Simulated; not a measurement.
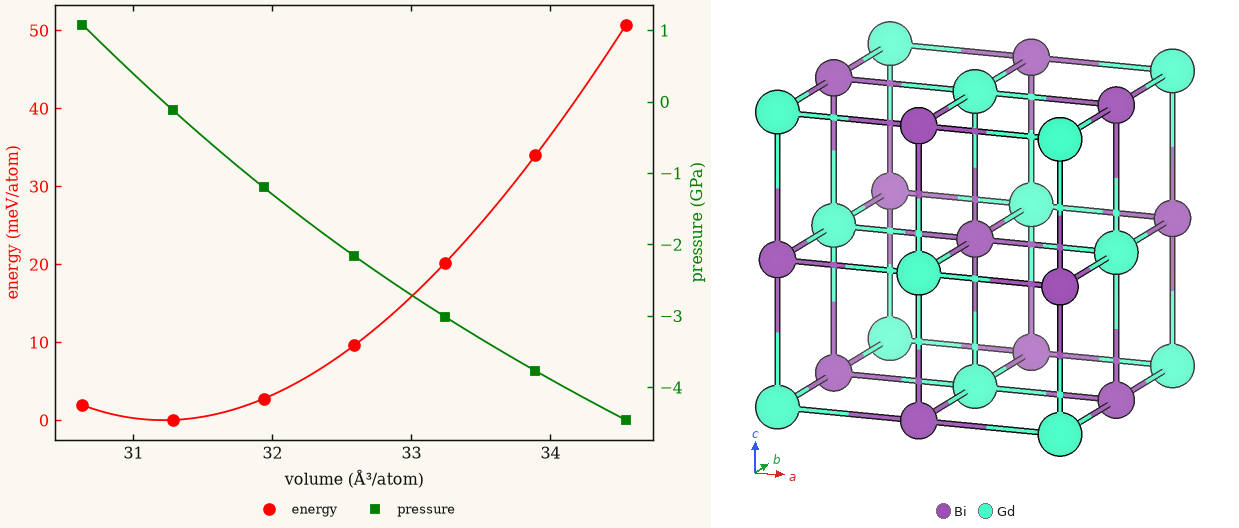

The plot gives the computed energy and pressure against volume for GdBi, space group Fm-3m (No. 225). The conventional cell is drawn beside the plot.

Cell as given: a = 4.517 Å, b = 4.517 Å, c = 4.517 Å, α = 60.00°, β = 60.00°, γ = 60.00°; 2 atoms.

Calculation: all-electron LAPW DFT, collinear spins; energies at scaled volumes of the given cell, shape and fractions fixed, counted from the fit's minimum, third-order Birch-Murnaghan fit. Level: PBEsol, collinear spin, no spin-orbit coupling.

- k mesh: 7×7×7
- occupations: Fermi–Dirac
- smearing width: 0.05 eV
- potentials: all electron LAPW, scalar relativistic
- program settings: basis error eV/atom 0.0005

Give the fitted equation-of-state parameters.

A third-order Birch–Murnaghan fit gives V0 = 31.22 Å³/atom, B0 = 55.1 GPa and B′ = 4.5.

Read off the course of the pressure.

It falls from 1.08 GPa at volume 30.63 Å³/atom to −4.46 GPa at 34.54 Å³/atom, and changes sign near 31.22 Å³/atom.

Note: spin-orbit coupling left out, heavy elements.

Time and hardware: the PBEsol equation of state behind this (2 atoms in its input) took 3.8 min of wall time on 2 threads of Arm Neoverse N1. The host was shared, and the program was a development build.
